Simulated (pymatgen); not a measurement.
# X-ray and neutron powder patterns of Li₂SiS₃

Li₂SiS₃ (space group Cmc2₁, No. 36); a = 11.630 Å, b = 6.744 Å and c = 5.964 Å (computed by DFT). Both patterns were computed from this one structure by kinematic theory, for Mo Kα radiation (0.7107 Å) and neutrons of 1.225 Å (nuclear scattering alone). The axis Q = 4π sin θ/λ doesn’t depend on the wavelength, so lines of the same planes stand at the same place.

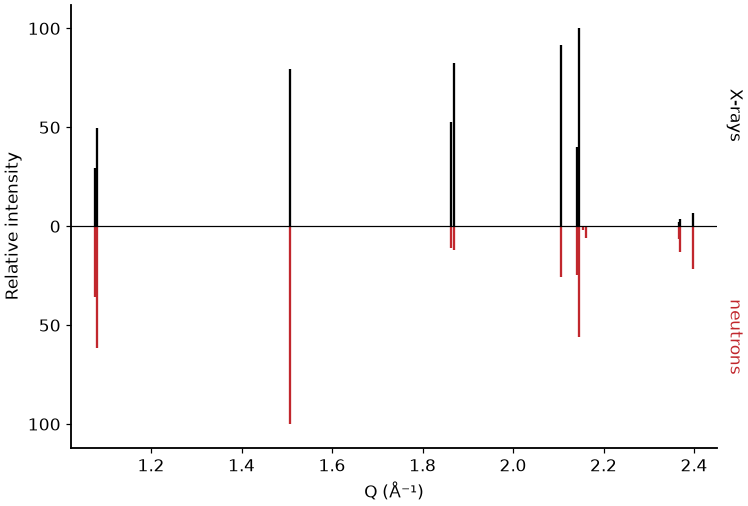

In the range that both cover, (311) (d = 2.928 Å) is the strongest line with X-rays and (111) (d = 4.170 Å) with neutrons. (310) goes from 83 % with X-rays to 12 % with neutrons. X-rays scatter from electrons, so S with 16 of them outweighs Li with 3, and the atoms' scattering falls off towards high Q. Neutrons scatter from nuclei, without such a fall-off, and with scattering lengths that have nothing to do with the number of electrons: 2.8 fm for S, 4.1 fm for Si and −1.9 fm for Li. The negative sign of Li means a phase opposite to that of the other nuclei. The X-ray pattern was computed with the atoms at rest, the neutron pattern with B factors of 0.8 to 1.0 Å². Both patterns are scaled to their strongest line in the range shown; lines under about 0.5 % are missing. The run says nothing on whether this crystal structure is the stable one.

Measured cost of the runs behind these results (pymatgen, Li2SiS3), all on 1 thread of AMD EPYC 7R43 (Zen 3), shared host:

| run | wall time |
| --- | --- |
| X-ray powder pattern | 2.5 s |
| neutron powder pattern | 2.9 s |
